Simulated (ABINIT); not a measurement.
# Mg2Si (Fm-3m): G0W0 with ABINIT, start to end

How does a plane-wave GW calculation on Mg2Si (Fm-3m) run from the first input to the gap?

Method: LDA and many-body steps on it, plane waves, in ABINIT 10.8.3.

**1. Starting point**

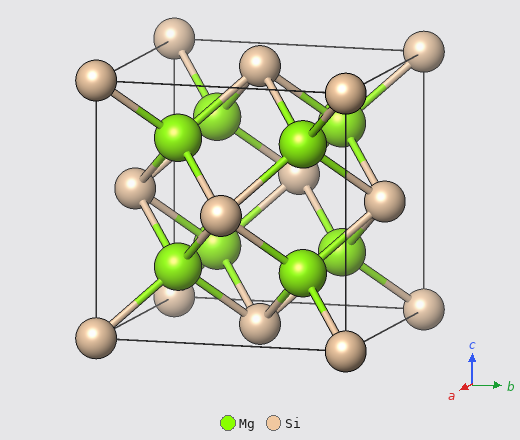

Start, viewed slightly off an axis; magnesium green, silicon light orange. This picture shows the conventional cell, with its axes. Some periodic images of atoms are drawn too.

The cell and positions come from the Crystallography Open Database and are kept as given unless a step says otherwise.

**2. Ground state**

This step: ABINIT 10.8.3; DFT, LDA, plane waves, norm-conserving pseudopotentials.

The ground-state density comes first.

Contents of run.abi:

```
acell 3*1.0 Angstrom
rprim 
  -0.000000000000 3.175000000000 3.175000000000
  3.175000000000 -0.000000000000 3.175000000000
  3.175000000000 3.175000000000 -0.000000000000
ntypat 2
znucl 12 14
natom 3
typat 1 1 2
xred 
  0.250000000000 0.250000000000 0.250000000000
  0.750000000000 0.750000000000 0.750000000000
  0.000000000000 0.000000000000 0.000000000000
pp_dirpath "pseudos"
pseudos "Mg.upf, Si.upf"
ecut 38
ngkpt 6 6 6
nshiftk 1
shiftk 0 0 0
kptopt 1
chksymbreak 0
nband 17
occopt 1
tolvrs 1e-10
nstep 60
prtwf 0
indata_prefix "in"
outdata_prefix "out"
tmpdata_prefix "tmp"
```

On the command line:

```
$ OMP_NUM_THREADS=1 mpirun -n 4 abinit run.abi > log
```

Numbers of over 12 decimals in the logs are rounded to 6 here.

The log of the run:

```text
.Version 10.8.3 of ABINIT. v10.8.2 released Aug 2026.

 Symmetries : space group Fm -3 m (#225); Bravais cF (face-center cubic)
================================================================================
 Values of the parameters that define the memory need of the present run
     intxc =       0    ionmov =       0      iscf =       7    lmnmax =       6
     lnmax =       6     mgfft =      48  mpssoang =       3    mqgrid =    3001
     natom =       3  nloc_mem =       1    nspden =       1   nspinor =       1
    nsppol =       1      nsym =      48    n1xccc =    2501    ntypat =       2
    occopt =       1   xclevel =       1
-    mband =          17        mffmem =           1         mkmem =           4
       mpw =        4852          nfft =      110592          nkpt =          16
================================================================================
  Rough estimation (10% accuracy) of disk space for files :
================================================================================

--------------------------------------------------------------------------------
------------- Echo of variables that govern the present computation ------------
--------------------------------------------------------------------------------
 -outvars: echo values of preprocessed input variables --------
            acell      1.8897261259E+00  1.8897261259E+00  1.8897261259E+00 Bohr

      chksymbreak           0
             ecut      3.80000000E+01 Hartree
-          fftalg         312

              ixc       -1012
              kpt      0.00000000E+00  0.00000000E+00  0.00000000E+00
                       1.66666667E-01  0.00000000E+00  0.00000000E+00
                       3.33333333E-01  0.00000000E+00  0.00000000E+00
                       5.00000000E-01  0.00000000E+00  0.00000000E+00
                       1.66666667E-01  1.66666667E-01  0.00000000E+00
                       3.33333333E-01  1.66666667E-01  0.00000000E+00
                       5.00000000E-01  1.66666667E-01  0.00000000E+00
                      -3.33333333E-01  1.66666667E-01  0.00000000E+00
                      -1.66666667E-01  1.66666667E-01  0.00000000E+00
   [... 5 further rows ...]
                      -3.33333333E-01  3.33333333E-01  1.66666667E-01
                      -3.33333333E-01  5.00000000E-01  1.66666667E-01
         kptrlatt        6    0    0      0    6    0      0    0    6
          kptrlen      5.09106738E+01
P           mkmem           4
            natom           3
            nband          17
            ngfft          48      48      48
             nkpt          16
            nstep          60
             nsym          48
           ntypat           2
              occ      2.000000  2.000000  2.000000  2.000000  2.000000  2.000000
                       2.000000  2.000000  2.000000  2.000000  2.000000  2.000000
                       0.000000  0.000000  0.000000  0.000000  0.000000
            prtwf           0
            rprim     -0.0000000000E+00  3.1750000000E+00  3.1750000000E+00
[...]
spgroup         225

           tolvrs      1.00000000E-10

             xred      2.5000000000E-01  2.5000000000E-01  2.5000000000E-01
[...]
znucl       12.00000   14.00000

================================================================================

 chkinp: Checking input parameters for consistency.

================================================================================
== DATASET  1 ==================================================================
-   mpi_nproc: 4, omp_nthreads: 1 (-1 if OMP is not activated)

--- !DatasetInfo
iteration_state: {dtset: 1, }
dimensions: {natom: 3, nkpt: 16, mband: 17, nsppol: 1, nspinor: 1, nspden: 1, mpw: 4852, }
cutoff_energies: {ecut:  38.0, pawecutdg:  -1.0, }
electrons: {nelect:   2.40000000E+01, charge:   0.00000000E+00, occopt:   1.00000000E+00, tsmear:   1.00000000E-02, }

 Real(R)+Recip(G) space primitive vectors, cartesian coordinates (Bohr,Bohr^-1):
 R(1)=  0.0000000  5.9998804  5.9998804  G(1)= -0.0833350  0.0833350  0.0833350
 R(2)=  5.9998804  0.0000000  5.9998804  G(2)=  0.0833350 -0.0833350  0.0833350
 R(3)=  5.9998804  5.9998804  0.0000000  G(3)=  0.0833350  0.0833350 -0.0833350
 Unit cell volume ucvol=  4.3197418E+02 bohr^3
 Angles (23,13,12)=  6.00000000E+01  6.00000000E+01  6.00000000E+01 degrees

 getcut: wavevector=  0.0000  0.0000  0.0000  ngfft=  48  48  48
         ecut(hartree)=     38.000   => boxcut(ratio)=   2.03858

--- Pseudopotential description ------------------------------------------------
- Mg Generated using ONCVPSP code by D. R. Hamann
- 12.00000  10.00000  180309                  znucl, zion, pspdat
12 -1012 1 -1 1510                            pspcod,pspxc,lmax,lloc,mmax
     nproj     2     2     0
  pspatm : epsatm=    9.23542517
         --- l  ekb(1:nproj) -->
[...]
pspatm: atomic psp has been read  and splines computed

- Si Generated using ONCVPSP code by D. R. Hamann
- 14.00000   4.00000  180309                  znucl, zion, pspdat
12 -1012 2 -1 1510                            pspcod,pspxc,lmax,lloc,mmax
     nproj     2     2     2
  pspatm : epsatm=    6.67003958
         --- l  ekb(1:nproj) -->
[...]
pspatm: atomic psp has been read  and splines computed

   6.03381358E+02                                ecore*ucvol(ha*bohr**3)
--------------------------------------------------------------------------------

_setup2: Arith. and geom. avg. npw (full set) are    4834.755    4834.745

================================================================================

--- !BeginCycle
iteration_state: {dtset: 1, }
solver: {iscf: 7, nstep: 60, nline: 4, wfoptalg: 0, }
tolerances: {tolvrs: 1.00E-10, }

     iter   Etot(hartree)      deltaE(h)  residm     vres2
 ETOT  1  -122.74967293536    -1.227E+02 2.287E-01 2.368E+02
 ETOT  2  -122.83832511976    -8.865E-02 7.790E-03 2.607E+00
 ETOT  3  -122.83866906125    -3.439E-04 1.057E-03 7.985E-02
 ETOT  4  -122.83867795512    -8.894E-06 1.941E-04 1.214E-02
 ETOT  5  -122.83867930859    -1.353E-06 1.080E-04 8.765E-04
 ETOT  6  -122.83867938407    -7.548E-08 4.510E-05 1.527E-05
 ETOT  7  -122.83867938695    -2.882E-09 3.444E-05 2.852E-07
 ETOT  8  -122.83867938704    -8.606E-11 3.728E-05 1.236E-09
 ETOT  9  -122.83867938704    -7.532E-13 2.664E-05 1.435E-11

 At SCF step    9       vres2   =  1.44E-11 < tolvrs=  1.00E-10 =>converged.

 Cartesian components of stress tensor (hartree/bohr^3)
  sigma(1 1)=  9.82058093E-05  sigma(3 2)=  0.00000000E+00
  sigma(2 2)=  9.82058093E-05  sigma(3 1)=  0.00000000E+00
  sigma(3 3)=  9.82058093E-05  sigma(2 1)=  0.00000000E+00

--- !ResultsGS
iteration_state: {dtset: 1, }
comment   : Summary of ground state results
lattice_vectors:
- [ -0.0000000,   5.9998804,   5.9998804, ]
- [  5.9998804,  -0.0000000,   5.9998804, ]
- [  5.9998804,   5.9998804,  -0.0000000, ]
lattice_lengths: [   8.48511,    8.48511,    8.48511, ]
lattice_angles: [ 60.000,  60.000,  60.000, ] # degrees, (23, 13, 12)
lattice_volume:   4.3197418E+02
convergence: {deltae: -7.532E-13, res2:  1.435E-11, residm:  2.664E-05, diffor: null, }
etotal    :  -1.22838679E+02
entropy   :   0.00000000E+00
fermie    :   1.51242245E-01
cartesian_stress_tensor: # hartree/bohr^3
- [  9.82058093E-05,   0.00000000E+00,   0.00000000E+00, ]
- [  0.00000000E+00,   9.82058093E-05,   0.00000000E+00, ]
- [  0.00000000E+00,   0.00000000E+00,   9.82058093E-05, ]
pressure_GPa:  -2.8893E+00
xred      :
- [  2.5000E-01,   2.5000E-01,   2.5000E-01, Mg]
- [  7.5000E-01,   7.5000E-01,   7.5000E-01, Mg]
- [  0.0000E+00,   0.0000E+00,   0.0000E+00, Si]
cartesian_forces: # hartree/bohr
- [ -0.00000000E+00,  -0.00000000E+00,  -0.00000000E+00, ]
- [ -0.00000000E+00,  -0.00000000E+00,  -0.00000000E+00, ]
- [ -0.00000000E+00,  -0.00000000E+00,  -0.00000000E+00, ]
force_length_stats: {min:   0.00000000E+00, max:   0.00000000E+00, mean:   0.00000000E+00, }

 Integrated electronic density in atomic spheres:
 ------------------------------------------------
 Atom  Sphere_radius  Integrated_density
[...]
2        2.00000          8.30976711
    3        2.00000          1.75481209
================================================================================

 ----iterations are completed or convergence reached----

 Mean square residual over all n,k,spin=   13.321E-08; max=  26.641E-06
 reduced coordinates (array xred) for    3 atoms
       0.250000000000      0.250000000000      0.250000000000
       0.750000000000      0.750000000000      0.750000000000
       0.000000000000      0.000000000000      0.000000000000
 rms dE/dt=  0.0000E+00; max dE/dt=  0.0000E+00; dE/dt below (all hartree)
    1       0.000000000000      0.000000000000      0.000000000000
    2       0.000000000000      0.000000000000      0.000000000000
    3       0.000000000000      0.000000000000      0.000000000000

 cartesian coordinates (angstrom) at end:
    1      1.587500     1.587500     1.587500
    2      4.762500     4.762500     4.762500
    3      0.000000     0.000000     0.000000

 cartesian forces (hartree/bohr) at end:
    1     -0.000000    -0.000000    -0.000000
    2     -0.000000    -0.000000    -0.000000
    3     -0.000000    -0.000000    -0.000000
 frms,max,avg= 0.0000000E+00 0.0000000E+00   0.000E+00  0.000E+00  0.000E+00 h/b

 cartesian forces (eV/Angstrom) at end:
    1     -0.000000    -0.000000    -0.000000
    2     -0.000000    -0.000000    -0.000000
    3     -0.000000    -0.000000    -0.000000
 frms,max,avg= 0.0000000E+00 0.0000000E+00   0.000E+00  0.000E+00  0.000E+00 e/A
 length scales=  1.889726125908  1.889726125908  1.889726125908 bohr
              =  1.000000000000  1.000000000000  1.000000000000 angstroms
 prteigrs : about to open file out_EIG
 Fermi (or HOMO) energy (hartree) =   0.15124   Average Vxc (hartree)=  -0.33530
 Eigenvalues (hartree) for nkpt=  16  k points:
 kpt#   1, nband= 17, wtk=  0.00463, kpt=  0.0000  0.0000  0.0000 (reduced coord)
  -2.61725   -2.61713   -1.42045   -1.42045   -1.42045   -1.41991   -1.41991   -1.41991
  -0.18449    0.15124    0.15124    0.15124    0.21421    0.24327    0.24327    0.24327
   0.35997
 prteigrs : prtvol=0 or 1, do not print more k-points.

--- !EnergyTerms
iteration_state     : {dtset: 1, }
comment             : Components of total free energy in Hartree
kinetic             :  6.91342167961719E+01
hartree             :  4.60548493952143E+01
xc                  : -1.69258740825852E+01
Ewald energy        : -5.56922155105873E+01
psp_core            :  1.39679959885084E+00
local_psp           : -1.31123696833567E+02
non_local_psp       : -3.56827587505350E+01
total_energy        : -1.22838679387037E+02
total_energy_eV     : -3.34261075074689E+03
band_energy         : -2.73982894186019E+01

 Cartesian components of stress tensor (hartree/bohr^3)
  sigma(1 1)=  9.82058093E-05  sigma(3 2)=  0.00000000E+00
  sigma(2 2)=  9.82058093E-05  sigma(3 1)=  0.00000000E+00
  sigma(3 3)=  9.82058093E-05  sigma(2 1)=  0.00000000E+00

-Cartesian components of stress tensor (GPa)         [Pressure= -2.8893E+00 GPa]
- sigma(1 1)=  2.88931466E+00  sigma(3 2)=  0.00000000E+00
- sigma(2 2)=  2.88931466E+00  sigma(3 1)=  0.00000000E+00
- sigma(3 3)=  2.88931466E+00  sigma(2 1)=  0.00000000E+00

== END DATASET(S) ==============================================================
================================================================================

 -outvars: echo values of variables after computation  --------
           etotal     -1.2283867939E+02
            nband          17
             nkpt          16
          spgroup         225
 [... the other variables as echoed above ...]

 Calculation completed.
```

The job ended after 11 s (4 MPI ranks of Arm Neoverse V1, shared host; peak memory 0.34 GiB).

Numbers from this step:

* total energy: -3342.6108 eV
* gap: 0.1581 eV
* k of the valence top: 0, 0, 0
* k of the conduction bottom: 0.5, 0.5, 0
* least direct gap: 1.714 eV
* pressure: -2.889 GPa

The gap is indirect, with the least direct gap 1.56 eV higher.

The cutoff was set for levels, not for stress, so the pressure can be off by some GPa.

(Continued in part 2 of 3.)

[Paths, hosts, dates, memory and timing lines, banners, echoed tables and standing remarks are left out of the program output.]

[Logs are printed without paths, hosts, clocks, repeated set-up lines and the standing remarks that a program may print on its own settings, such as how far it seeks lower states.]

[Runs of the session that timed out or met a known fault of the program may be left out.]

[Hosts, paths, dates, database ids (printed as entryN), source tags and the programs' standing remarks are cut or masked in the printed files.]

[G0W0 gaps are taken among the corrected bands and points alone; a level outside them can change the order at an edge.]

[Where the unnamed code stands beside ABINIT at settings called matched, ABINIT's density can come from a denser mesh and the files from another edition; pairs whose starting gaps differed by over 0.03 eV were left out, so agreement reads better than it is.]
